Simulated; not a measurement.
# Geometry relaxation of C$_{2}$H$_{9}$ClSi (part 1 of 4)

C$_{2}$H$_{9}$ClSi, computed with RKS PBE0-D4/def2-TZVP.

The geometry is a transition state displaced along its imaginary mode. The reaction was set up to form Si1–C7 and Cl2–H6 and to break Si1–Cl2 and H6–C7 (atoms counted from 1 in the order of the input); sticks are drawn by distance alone. Figures and captions count atoms from 1; the log counts them from 0 in places.

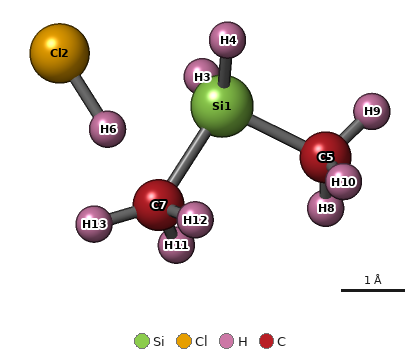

*The structure as given in the input (ball-and-stick view, seen at a tilt; atoms are numbered from 1 in the order of the input).*

Bond lengths as drawn: Cl–H 1.45 Å, C–H 1.09 to 1.11 Å, C–Si 1.86 to 1.97 Å and H–Si 1.49 Å.

**The input**
```yaml
crystal:
  periodic: [false, false, false]
  atoms:
    - {symbol: Si, position_ang: [-0.378771, -0.142453, 0.625704]}
    - {symbol: Cl, position_ang: [0.540289, -2.686597, 1.114623]}
    - {symbol: H, position_ang: [-1.612420, -0.970298, 0.587626]}
    - {symbol: H, position_ang: [0.259192, 0.000616, 1.961430]}
    - {symbol: C, position_ang: [-0.844140, 1.565111, 0.064415]}
    - {symbol: H, position_ang: [0.720189, -1.630068, 0.137587]}
    - {symbol: C, position_ang: [0.879266, -0.528083, -0.834456]}
    - {symbol: H, position_ang: [-1.291079, 1.542868, -0.931226]}
    - {symbol: H, position_ang: [-1.576790, 1.976022, 0.762260]}
    - {symbol: H, position_ang: [0.026384, 2.223294, 0.051349]}
    - {symbol: H, position_ang: [0.186359, -0.365445, -1.663393]}
    - {symbol: H, position_ang: [1.528535, 0.343811, -0.690141]}
    - {symbol: H, position_ang: [1.562989, -1.328778, -1.185678]}
basis:
  gaussian: {orbitals: def2-TZVP}
hamiltonian: {xc: pbe0, dispersion: d4}
relax: {f_tol: 0.005, max_steps: 200}
```

Machine: 8 threads of Intel Xeon, 31 GiB of memory available, shared host.

Command:
```bash
dft run in.yaml --threads 8 --pin off --events-out ev --progress --plain --max-ram 19148MiB
```

**The program's output**
```
Functional definition: PBE0
  name "PBE0"
  cite "Adamo & Barone, J. Chem. Phys. 110, 6158 (1999) doi:10.1063/1.478522"
  cite "Perdew, Burke & Ernzerhof, Phys. Rev. Lett. 77, 3865 (1996) doi:10.1103/PhysRevLett.77.3865"
  parent pbe
  parameter a = 0.25
  parameter kappa = 0.804
  parameter beta = 0.06672455060314922
  exchange = (1 - a)*pbe_x(kappa = kappa, mu = beta*pi^2/3) + a*exact_x
  correlation = pbe_c(beta = beta)
1292 factors; their error is unknown
mean field evaluation 1: about -22602.8620 eV, gradient 6.3e1 eV
mean field evaluation 2: about -22599.5293 eV, gradient 6.8e1 eV
mean field evaluation 4: about -22611.5631 eV, gradient 3.1e0 eV
mean field evaluation 8: about -22611.5822 eV, gradient 3.1e-2 eV
mean field evaluation 16: about -22611.6435 eV, gradient 6.5e-5 eV
mean field -22611.64352264 eV, -830.9625727345 hartree, gradient 6.4e-5 eV, S^2 0.000000; 0 other end points of the search recorded, 0 dependent functions left out
the calculation of the forces begins
reference -22611.64355453 eV, -830.9625739067 hartree; 26, 26 occupied and 164, 164 virtual orbitals, 1292 factors
relax step   1: F+E_penalty+E_count = -22611.87298119 eV  Δ(F+E_penalty+E_count) = +0.000e0 eV  max|allowed force component| = 1.196e0 eV/Å  Δτ_max = 0.0000 Å  (26 SCF iters, accepted)
these checks for a lower state are left out or cut short: starts, cluster_reference, orbital_swaps, neighbouring_geometries, increment
1292 factors; their error is unknown
mean field -22611.97077422 eV, -830.9745990083 hartree, gradient 2.7e-5 eV, S^2 0.000000; 0 other end points of the search recorded, 0 dependent functions left out
the calculation of the forces begins
reference -22611.97080653 eV, -830.9746001955 hartree; 26, 26 occupied and 164, 164 virtual orbitals, 1292 factors
relax step   2: F+E_penalty+E_count = -22612.19520890 eV  Δ(F+E_penalty+E_count) = -3.222e-1 eV  max|allowed force component| = 1.672e0 eV/Å  Δτ_max = 0.1909 Å  (28 SCF iters, accepted)
[... from here on the SCF iterations and repeated set-up lines of each step are left out, up to the last step ...]
relax step   3: F+E_penalty+E_count = -22612.54832930 eV  Δ(F+E_penalty+E_count) = -3.531e-1 eV  max|allowed force component| = 1.849e0 eV/Å  Δτ_max = 0.1948 Å  (29 SCF iters, accepted)
relax step   4: F+E_penalty+E_count = -22612.79095417 eV  Δ(F+E_penalty+E_count) = -2.426e-1 eV  max|allowed force component| = 1.427e0 eV/Å  Δτ_max = 0.1941 Å  (28 SCF iters, accepted)
relax step   5: F+E_penalty+E_count = -22612.94972472 eV  Δ(F+E_penalty+E_count) = -1.588e-1 eV  max|allowed force component| = 2.921e-1 eV/Å  Δτ_max = 0.1947 Å  (29 SCF iters, accepted)
relax step   6: F+E_penalty+E_count = -22613.02726278 eV  Δ(F+E_penalty+E_count) = -7.754e-2 eV  max|allowed force component| = 1.761e-1 eV/Å  Δτ_max = 0.2000 Å  (28 SCF iters, accepted)
relax step   7: F+E_penalty+E_count = -22613.06286745 eV  Δ(F+E_penalty+E_count) = -3.560e-2 eV  max|allowed force component| = 2.908e-1 eV/Å  Δτ_max = 0.1919 Å  (28 SCF iters, accepted)
relax step   8: F+E_penalty+E_count = -22613.07943260 eV  Δ(F+E_penalty+E_count) = -1.657e-2 eV  max|allowed force component| = 1.093e-1 eV/Å  Δτ_max = 0.1970 Å  (27 SCF iters, accepted)
relax step   9: F+E_penalty+E_count = -22613.08673840 eV  Δ(F+E_penalty+E_count) = -7.306e-3 eV  max|allowed force component| = 1.039e-1 eV/Å  Δτ_max = 0.0984 Å  (29 SCF iters, accepted)
relax step  10: F+E_penalty+E_count = -22613.09679309 eV  Δ(F+E_penalty+E_count) = -1.005e-2 eV  max|allowed force component| = 9.761e-2 eV/Å  Δτ_max = 0.1538 Å  (27 SCF iters, accepted)
relax step  11: F+E_penalty+E_count = -22613.10016793 eV  Δ(F+E_penalty+E_count) = -3.375e-3 eV  max|allowed force component| = 6.060e-1 eV/Å  Δτ_max = 0.1955 Å  (27 SCF iters, accepted)
relax step  12: F+E_penalty+E_count = -22613.11113035 eV  Δ(F+E_penalty+E_count) = -1.096e-2 eV  max|allowed force component| = 6.707e-1 eV/Å  Δτ_max = 0.1918 Å  (28 SCF iters, accepted)
relax step  13: F+E_penalty+E_count = -22613.13678734 eV  Δ(F+E_penalty+E_count) = -2.566e-2 eV  max|allowed force component| = 2.940e-1 eV/Å  Δτ_max = 0.1757 Å  (28 SCF iters, accepted)
relax step  14: F+E_penalty+E_count = -22613.15839854 eV  Δ(F+E_penalty+E_count) = -2.161e-2 eV  max|allowed force component| = 1.430e-1 eV/Å  Δτ_max = 0.1956 Å  (27 SCF iters, accepted)
relax step  15: F+E_penalty+E_count = -22613.16038557 eV  Δ(F+E_penalty+E_count) = -1.987e-3 eV  max|allowed force component| = 1.356e-1 eV/Å  Δτ_max = 0.1903 Å  (27 SCF iters, accepted)
relax step  16: F+E_penalty+E_count = -22613.15812016 eV  Δ(F+E_penalty+E_count) = +2.265e-3 eV  max|allowed force component| = 3.293e-1 eV/Å  Δτ_max = 0.1965 Å  (27 SCF iters, rejected (line search))
relax step  17: F+E_penalty+E_count = -22613.16669359 eV  Δ(F+E_penalty+E_count) = -6.308e-3 eV  max|allowed force component| = 8.733e-2 eV/Å  Δτ_max = 0.0976 Å  (28 SCF iters, accepted)
relax step  18: F+E_penalty+E_count = -22613.16836858 eV  Δ(F+E_penalty+E_count) = -1.675e-3 eV  max|allowed force component| = 2.640e-2 eV/Å  Δτ_max = 0.1000 Å  (28 SCF iters, accepted)
relax step  19: F+E_penalty+E_count = -22613.16874136 eV  Δ(F+E_penalty+E_count) = -3.728e-4 eV  max|allowed force component| = 2.899e-2 eV/Å  Δτ_max = 0.0385 Å  (29 SCF iters, accepted)
relax step  20: F+E_penalty+E_count = -22613.16917955 eV  Δ(F+E_penalty+E_count) = -4.382e-4 eV  max|allowed force component| = 1.050e-1 eV/Å  Δτ_max = 0.1069 Å  (27 SCF iters, accepted)
relax step  21: F+E_penalty+E_count = -22613.16955194 eV  Δ(F+E_penalty+E_count) = -3.724e-4 eV  max|allowed force component| = 5.747e-2 eV/Å  Δτ_max = 0.0131 Å  (30 SCF iters, accepted)
relax step  22: F+E_penalty+E_count = -22613.16969989 eV  Δ(F+E_penalty+E_count) = -1.480e-4 eV  max|allowed force component| = 4.490e-2 eV/Å  Δτ_max = 0.0202 Å  (29 SCF iters, accepted)
relax step  23: F+E_penalty+E_count = -22613.17007178 eV  Δ(F+E_penalty+E_count) = -3.719e-4 eV  max|allowed force component| = 1.179e-2 eV/Å  Δτ_max = 0.0386 Å  (28 SCF iters, accepted)
relax step  24: F+E_penalty+E_count = -22613.16997469 eV  Δ(F+E_penalty+E_count) = +9.709e-5 eV  max|allowed force component| = 1.286e-1 eV/Å  Δτ_max = 0.1092 Å  (27 SCF iters, rejected (line search))
relax step  25: F+E_penalty+E_count = -22613.17033295 eV  Δ(F+E_penalty+E_count) = -2.612e-4 eV  max|allowed force component| = 4.006e-2 eV/Å  Δτ_max = 0.0544 Å  (29 SCF iters, accepted)
relax step  26: F+E_penalty+E_count = -22613.17053365 eV  Δ(F+E_penalty+E_count) = -2.007e-4 eV  max|allowed force component| = 7.866e-2 eV/Å  Δτ_max = 0.0757 Å  (28 SCF iters, accepted)
relax step  27: F+E_penalty+E_count = -22613.17070146 eV  Δ(F+E_penalty+E_count) = -1.678e-4 eV  max|allowed force component| = 5.318e-2 eV/Å  Δτ_max = 0.0356 Å  (28 SCF iters, accepted)
relax step  28: F+E_penalty+E_count = -22613.17090668 eV  Δ(F+E_penalty+E_count) = -2.052e-4 eV  max|allowed force component| = 4.452e-2 eV/Å  Δτ_max = 0.0938 Å  (28 SCF iters, accepted)
relax step  29: F+E_penalty+E_count = -22613.17100132 eV  Δ(F+E_penalty+E_count) = -9.464e-5 eV  max|allowed force component| = 3.853e-2 eV/Å  Δτ_max = 0.0397 Å  (28 SCF iters, accepted)
relax step  30: F+E_penalty+E_count = -22613.17106972 eV  Δ(F+E_penalty+E_count) = -6.840e-5 eV  max|allowed force component| = 6.481e-2 eV/Å  Δτ_max = 0.0223 Å  (30 SCF iters, accepted)
relax step  31: F+E_penalty+E_count = -22613.17121091 eV  Δ(F+E_penalty+E_count) = -1.412e-4 eV  max|allowed force component| = 6.383e-2 eV/Å  Δτ_max = 0.0176 Å  (29 SCF iters, accepted)
relax step  32: F+E_penalty+E_count = -22613.17126869 eV  Δ(F+E_penalty+E_count) = -5.778e-5 eV  max|allowed force component| = 6.495e-2 eV/Å  Δτ_max = 0.0211 Å  (29 SCF iters, accepted)
relax step  33: F+E_penalty+E_count = -22613.17137542 eV  Δ(F+E_penalty+E_count) = -1.067e-4 eV  max|allowed force component| = 6.873e-2 eV/Å  Δτ_max = 0.0453 Å  (29 SCF iters, accepted)
relax step  34: F+E_penalty+E_count = -22613.17146878 eV  Δ(F+E_penalty+E_count) = -9.336e-5 eV  max|allowed force component| = 7.723e-2 eV/Å  Δτ_max = 0.0428 Å  (28 SCF iters, accepted)
relax step  35: F+E_penalty+E_count = -22613.17154730 eV  Δ(F+E_penalty+E_count) = -7.852e-5 eV  max|allowed force component| = 8.172e-2 eV/Å  Δτ_max = 0.0262 Å  (29 SCF iters, accepted)
relax step  36: F+E_penalty+E_count = -22613.17097437 eV  Δ(F+E_penalty+E_count) = +5.729e-4 eV  max|allowed force component| = 2.158e-1 eV/Å  Δτ_max = 0.1185 Å  (28 SCF iters, rejected (line search))
relax step  37: F+E_penalty+E_count = -22613.17184329 eV  Δ(F+E_penalty+E_count) = -2.960e-4 eV  max|allowed force component| = 1.407e-2 eV/Å  Δτ_max = 0.0591 Å  (29 SCF iters, accepted)
relax step  38: F+E_penalty+E_count = -22613.17187135 eV  Δ(F+E_penalty+E_count) = -2.807e-5 eV  max|allowed force component| = 5.958e-2 eV/Å  Δτ_max = 0.0982 Å  (27 SCF iters, accepted)
relax step  39: F+E_penalty+E_count = -22613.17216565 eV  Δ(F+E_penalty+E_count) = -2.943e-4 eV  max|allowed force component| = 3.619e-2 eV/Å  Δτ_max = 0.0286 Å  (29 SCF iters, accepted)
relax step  40: F+E_penalty+E_count = -22613.17232967 eV  Δ(F+E_penalty+E_count) = -1.640e-4 eV  max|allowed force component| = 5.264e-2 eV/Å  Δτ_max = 0.0755 Å  (28 SCF iters, accepted)
relax step  41: F+E_penalty+E_count = -22613.17252582 eV  Δ(F+E_penalty+E_count) = -1.961e-4 eV  max|allowed force component| = 3.577e-2 eV/Å  Δτ_max = 0.0427 Å  (28 SCF iters, accepted)
relax step  42: F+E_penalty+E_count = -22613.17275692 eV  Δ(F+E_penalty+E_count) = -2.311e-4 eV  max|allowed force component| = 3.378e-2 eV/Å  Δτ_max = 0.0790 Å  (28 SCF iters, accepted)
relax step  43: F+E_penalty+E_count = -22613.17288085 eV  Δ(F+E_penalty+E_count) = -1.239e-4 eV  max|allowed force component| = 5.773e-2 eV/Å  Δτ_max = 0.0682 Å  (28 SCF iters, accepted)
relax step  44: F+E_penalty+E_count = -22613.17311128 eV  Δ(F+E_penalty+E_count) = -2.304e-4 eV  max|allowed force component| = 4.863e-2 eV/Å  Δτ_max = 0.0681 Å  (29 SCF iters, accepted)
relax step  45: F+E_penalty+E_count = -22613.17356246 eV  Δ(F+E_penalty+E_count) = -4.512e-4 eV  max|allowed force component| = 4.827e-2 eV/Å  Δτ_max = 0.0969 Å  (29 SCF iters, accepted)
relax step  46: F+E_penalty+E_count = -22613.16988902 eV  Δ(F+E_penalty+E_count) = +3.673e-3 eV  max|allowed force component| = 4.244e-1 eV/Å  Δτ_max = 0.1990 Å  (28 SCF iters, rejected (line search))
relax step  47: F+E_penalty+E_count = -22613.15687377 eV  Δ(F+E_penalty+E_count) = +1.669e-2 eV  max|allowed force component| = 2.963e-1 eV/Å  Δτ_max = 0.0358 Å  (29 SCF iters, rejected (line search))
relax step  48: F+E_penalty+E_count = -22613.17391160 eV  Δ(F+E_penalty+E_count) = -3.491e-4 eV  max|allowed force component| = 9.036e-3 eV/Å  Δτ_max = 0.0173 Å  (29 SCF iters, accepted)
relax step  49: F+E_penalty+E_count = -22613.17402932 eV  Δ(F+E_penalty+E_count) = -1.177e-4 eV  max|allowed force component| = 9.686e-2 eV/Å  Δτ_max = 0.0983 Å  (28 SCF iters, accepted)
relax step  50: F+E_penalty+E_count = -22613.17401466 eV  Δ(F+E_penalty+E_count) = +1.465e-5 eV  max|allowed force component| = 1.188e-1 eV/Å  Δτ_max = 0.0327 Å  (29 SCF iters, rejected (line search))
relax step  51: F+E_penalty+E_count = -22613.17432387 eV  Δ(F+E_penalty+E_count) = -2.945e-4 eV  max|allowed force component| = 4.538e-2 eV/Å  Δτ_max = 0.0160 Å  (29 SCF iters, accepted)
relax step  52: F+E_penalty+E_count = -22613.17461208 eV  Δ(F+E_penalty+E_count) = -2.882e-4 eV  max|allowed force component| = 2.485e-2 eV/Å  Δτ_max = 0.0697 Å  (29 SCF iters, accepted)
relax step  53: F+E_penalty+E_count = -22613.17486077 eV  Δ(F+E_penalty+E_count) = -2.487e-4 eV  max|allowed force component| = 7.541e-2 eV/Å  Δτ_max = 0.1082 Å  (28 SCF iters, accepted)
relax step  54: F+E_penalty+E_count = -22613.17507900 eV  Δ(F+E_penalty+E_count) = -2.182e-4 eV  max|allowed force component| = 8.015e-2 eV/Å  Δτ_max = 0.0675 Å  (28 SCF iters, accepted)
relax step  55: F+E_penalty+E_count = -22613.17537277 eV  Δ(F+E_penalty+E_count) = -2.938e-4 eV  max|allowed force component| = 5.300e-2 eV/Å  Δτ_max = 0.0362 Å  (29 SCF iters, accepted)
relax step  56: F+E_penalty+E_count = -22613.17573835 eV  Δ(F+E_penalty+E_count) = -3.656e-4 eV  max|allowed force component| = 8.648e-2 eV/Å  Δτ_max = 0.1254 Å  (28 SCF iters, accepted)
relax step  57: F+E_penalty+E_count = -22613.17598535 eV  Δ(F+E_penalty+E_count) = -2.470e-4 eV  max|allowed force component| = 1.578e-1 eV/Å  Δτ_max = 0.1344 Å  (27 SCF iters, accepted)
relax step  58: F+E_penalty+E_count = -22613.17667123 eV  Δ(F+E_penalty+E_count) = -6.859e-4 eV  max|allowed force component| = 3.959e-2 eV/Å  Δτ_max = 0.0199 Å  (29 SCF iters, accepted)
relax step  59: F+E_penalty+E_count = -22613.17669262 eV  Δ(F+E_penalty+E_count) = -2.139e-5 eV  max|allowed force component| = 3.901e-2 eV/Å  Δτ_max = 0.0038 Å  (21 SCF iters, accepted)
relax step  60: F+E_penalty+E_count = -22613.17734611 eV  Δ(F+E_penalty+E_count) = -6.535e-4 eV  max|allowed force component| = 6.336e-2 eV/Å  Δτ_max = 0.0742 Å  (28 SCF iters, accepted)
relax step  61: F+E_penalty+E_count = -22613.17833200 eV  Δ(F+E_penalty+E_count) = -9.859e-4 eV  max|allowed force component| = 3.921e-2 eV/Å  Δτ_max = 0.1221 Å  (29 SCF iters, accepted)
relax step  62: F+E_penalty+E_count = -22613.17805694 eV  Δ(F+E_penalty+E_count) = +2.751e-4 eV  max|allowed force component| = 2.589e-1 eV/Å  Δτ_max = 0.1954 Å  (27 SCF iters, rejected (line search))
relax step  63: F+E_penalty+E_count = -22613.17882650 eV  Δ(F+E_penalty+E_count) = -4.945e-4 eV  max|allowed force component| = 1.859e-2 eV/Å  Δτ_max = 0.0261 Å  (29 SCF iters, accepted)
relax step  64: F+E_penalty+E_count = -22613.17836771 eV  Δ(F+E_penalty+E_count) = +4.588e-4 eV  max|allowed force component| = 8.495e-2 eV/Å  Δτ_max = 0.0077 Å  (30 SCF iters, rejected (line search))
relax step  65: F+E_penalty+E_count = -22613.17888900 eV  Δ(F+E_penalty+E_count) = -6.250e-5 eV  max|allowed force component| = 7.904e-3 eV/Å  Δτ_max = 0.0037 Å  (22 SCF iters, accepted)
relax step  66: F+E_penalty+E_count = -22613.17932122 eV  Δ(F+E_penalty+E_count) = -4.322e-4 eV  max|allowed force component| = 3.079e-2 eV/Å  Δτ_max = 0.0481 Å  (29 SCF iters, accepted)
relax step  67: F+E_penalty+E_count = -22613.17997067 eV  Δ(F+E_penalty+E_count) = -6.495e-4 eV  max|allowed force component| = 6.941e-2 eV/Å  Δτ_max = 0.0732 Å  (28 SCF iters, accepted)
relax step  68: F+E_penalty+E_count = -22613.18049648 eV  Δ(F+E_penalty+E_count) = -5.258e-4 eV  max|allowed force component| = 1.372e-1 eV/Å  Δτ_max = 0.1097 Å  (27 SCF iters, accepted)
relax step  69: F+E_penalty+E_count = -22613.18149481 eV  Δ(F+E_penalty+E_count) = -9.983e-4 eV  max|allowed force component| = 1.389e-1 eV/Å  Δτ_max = 0.0762 Å  (28 SCF iters, accepted)
relax step  70: F+E_penalty+E_count = -22613.18327015 eV  Δ(F+E_penalty+E_count) = -1.775e-3 eV  max|allowed force component| = 1.091e-1 eV/Å  Δτ_max = 0.1776 Å  (28 SCF iters, accepted)
relax step  71: F+E_penalty+E_count = -22613.18067793 eV  Δ(F+E_penalty+E_count) = +2.592e-3 eV  max|allowed force component| = 2.695e-1 eV/Å  Δτ_max = 0.1731 Å  (27 SCF iters, rejected (line search))
relax step  72: F+E_penalty+E_count = -22613.18377871 eV  Δ(F+E_penalty+E_count) = -5.086e-4 eV  max|allowed force component| = 7.697e-2 eV/Å  Δτ_max = 0.0179 Å  (30 SCF iters, accepted)
relax step  73: F+E_penalty+E_count = -22613.18471690 eV  Δ(F+E_penalty+E_count) = -9.382e-4 eV  max|allowed force component| = 1.064e-1 eV/Å  Δτ_max = 0.0975 Å  (28 SCF iters, accepted)
relax step  74: F+E_penalty+E_count = -22613.18528123 eV  Δ(F+E_penalty+E_count) = -5.643e-4 eV  max|allowed force component| = 7.348e-2 eV/Å  Δτ_max = 0.0497 Å  (29 SCF iters, accepted)
relax step  75: F+E_penalty+E_count = -22613.18572568 eV  Δ(F+E_penalty+E_count) = -4.445e-4 eV  max|allowed force component| = 2.268e-2 eV/Å  Δτ_max = 0.0591 Å  (29 SCF iters, accepted)
relax step  76: F+E_penalty+E_count = -22613.18583868 eV  Δ(F+E_penalty+E_count) = -1.130e-4 eV  max|allowed force component| = 1.026e-2 eV/Å  Δτ_max = 0.0413 Å  (28 SCF iters, accepted)
relax step  77: F+E_penalty+E_count = -22613.18589879 eV  Δ(F+E_penalty+E_count) = -6.011e-5 eV  max|allowed force component| = 9.542e-3 eV/Å  Δτ_max = 0.0180 Å  (29 SCF iters, accepted)
relax step  78: F+E_penalty+E_count = -22613.18591643 eV  Δ(F+E_penalty+E_count) = -1.764e-5 eV  max|allowed force component| = 5.375e-3 eV/Å  Δτ_max = 0.0037 Å  (21 SCF iters, accepted)
relax step  79: F+E_penalty+E_count = -22613.18592375 eV  Δ(F+E_penalty+E_count) = -7.319e-6 eV  max|allowed force component| = 2.118e-3 eV/Å  Δτ_max = 0.0039 Å  (22 SCF iters, accepted)
these checks for a lower state are left out or cut short: starts, cluster_reference, orbital_swaps, neighbouring_geometries, increment
1292 factors; their error is unknown
mean field -22612.98093842 eV, -831.0117218580 hartree, gradient 5.9e-6 eV, S^2 0.000000; 0 other end points of the search recorded, 0 dependent functions left out
the calculation of the forces begins
reference -22612.98097334 eV, -831.0117231413 hartree; 26, 26 occupied and 164, 164 virtual orbitals, 1292 factors
relax step  80: F+E_penalty+E_count = -22613.18592748 eV  Δ(F+E_penalty+E_count) = -3.732e-6 eV  max|allowed force component| = 3.790e-3 eV/Å  Δτ_max = 0.0068 Å  (30 SCF iters, accepted)
1292 factors; their error is unknown
mean field evaluation 576: about -22612.9808 eV, gradient 3.0e-1 eV
```

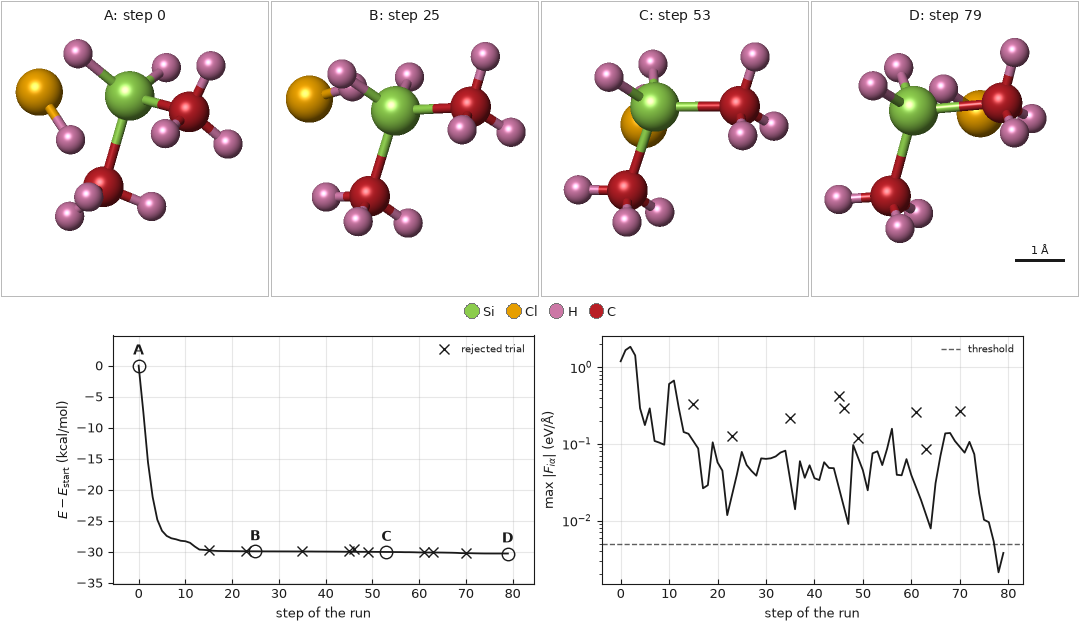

*Frames of the relaxation (ball-and-stick view, seen at a tilt) above the curves, on which the letters mark them (the first geometry is step 0 here and step 1 in the log).*

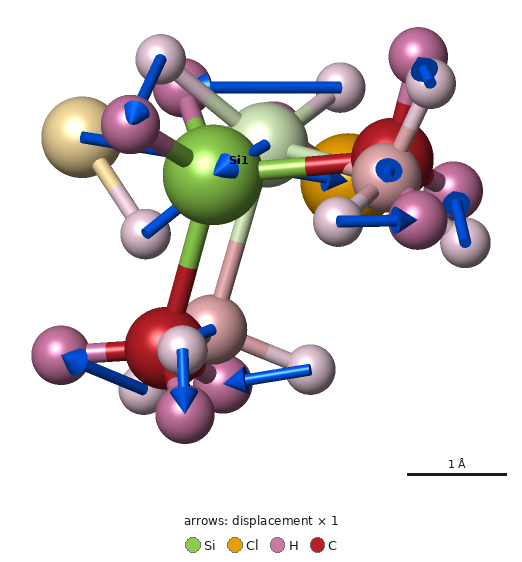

*Start (faint) and end (solid) with the displacements as blue arrows, at true length (ball-and-stick view, seen at a tilt). The two geometries are laid on each other by the best rigid fit.*

The energy falls by 30.3 kcal/mol in 79 geometry steps. Largest force component: 1.2 eV/Å at the start, 0.0038 eV/Å at the end. The line search rejected the trial steps at points 15, 23, 35, 45, 46, 49, 61, 63 and more (counted from 0) and went back. Cl2 moves most after the best rigid fit: 2.90 Å. By element the largest moves are Cl 2.90 Å, H 1.90 Å, Si 0.87 Å, C 0.69 Å. Among the contacts that change: Cl2–H6 1.450 → 1.288 Å, Si1–C7 1.966 → 1.867 Å, C7–H13 1.110 → 1.092 Å, Si1–H3 1.486 → 1.502 Å. Among the angles that change: Si1–C7–H13 140.4° → 111.2°, C5–Si1–C7 96.7° → 112.3°, Si1–C7–H11 97.4° → 110.7°. (Atoms are counted from 1 in the order of the input.)

Timing: the PBE0-D4/def2-TZVP run behind this (13 atoms in its input) took 79 s of wall time on 8 threads of Intel Xeon 6975P-C. The machine was shared, and the program was a development build.
